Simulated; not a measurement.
## BaHfO3 (P4mm): how ε∞ follows the gap

The empty bands of BaHfO3 (P4mm) are shifted up rigidly by Δ, and ε∞ along x is computed for each shift. x, y and z are the Cartesian axes of the input cell.

It takes space group P4mm (No. 99, tetragonal). Conventional cell: a = 4.170 Å, b = 4.170 Å, c = 4.170 Å, α = 90.00°, β = 90.00°, γ = 90.00°. Hf on site a has 6 O at 2.08 to 2.09 Å as nearest neighbours. Around Ba on site b lie 12 O at 2.94 to 2.96 Å. Around O on site a lie 2 Hf at 2.08 to 2.09 Å. O on site c has 2 Hf at 2.08 Å as nearest neighbours.

Method: PBEsol, independent particles, k-mesh 6×6×6 with interpolation inside its cells, Gaussian parameter 0.1 eV.

Launch of the response step: `dft run input.yaml --threads 4 --pin off --max-ram 8192MiB --backend cpu --events-out ev --progress --plain --runs-dir out`. The series took 10.4 min in all, on 4 threads of AMD EPYC (Zen 3), on a shared host.

| Δ (eV) | ε∞ along x |
| --- | --- |
| 0.00 | ? |
| 0.40 | 4.767 |
| 0.80 | 4.609 |
| 1.20 | 4.462 |
| 1.60 | 4.333 |
| 2.00 | 4.213 |

With one effective transition at E₀ and fixed dipole strength, ε∞ − 1 = A/(E₀ + Δ), so 1/(ε∞ − 1) is linear in Δ.

Working, on the rows shown:

| x = Δ (eV) | y = 1/(ε∞ − 1) |
| --- | --- |
| 0.4 | 0.265463 |
| 0.8 | 0.277085 |
| 1.2 | 0.28885 |
| 1.6 | 0.30003 |
| 2 | 0.311236 |

Means: x̄ = 1.2, ȳ = 0.28853. Σ(x − x̄)(y − ȳ) = 0.0458, Σ(x − x̄)² = 1.6. Slope = 0.0458 / 1.6 = 0.02862; intercept = ȳ − slope · x̄ = 0.25419. Turned back into ε∞ along x, the line misses the rows shown by at most 0.0038.

Question: What does the fit predict for the withheld row, and how well does it do?

Answer: At x = 0 the line gives y = 0.25419, that is 4.934. The run gave 4.943, so the extrapolation is off by 0.0089, 1.2 % of the range in the table.

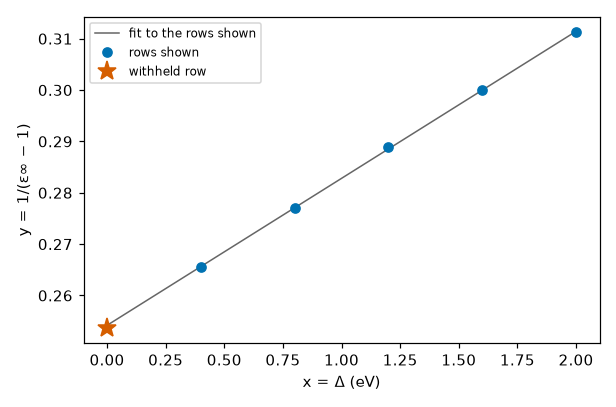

Refitted with all rows, the slope is 0.02883 and the intercept 0.25389. These give E₀ = intercept/slope = 8.8 eV, far above the least direct gap of 3.66 eV: most of the screening comes from transitions well over the edge. Over the first step ε∞ falls by 9 % per eV. Excitons are left out and so are local fields; PBEsol gaps are as a rule too small. Spin-orbit coupling is left out.
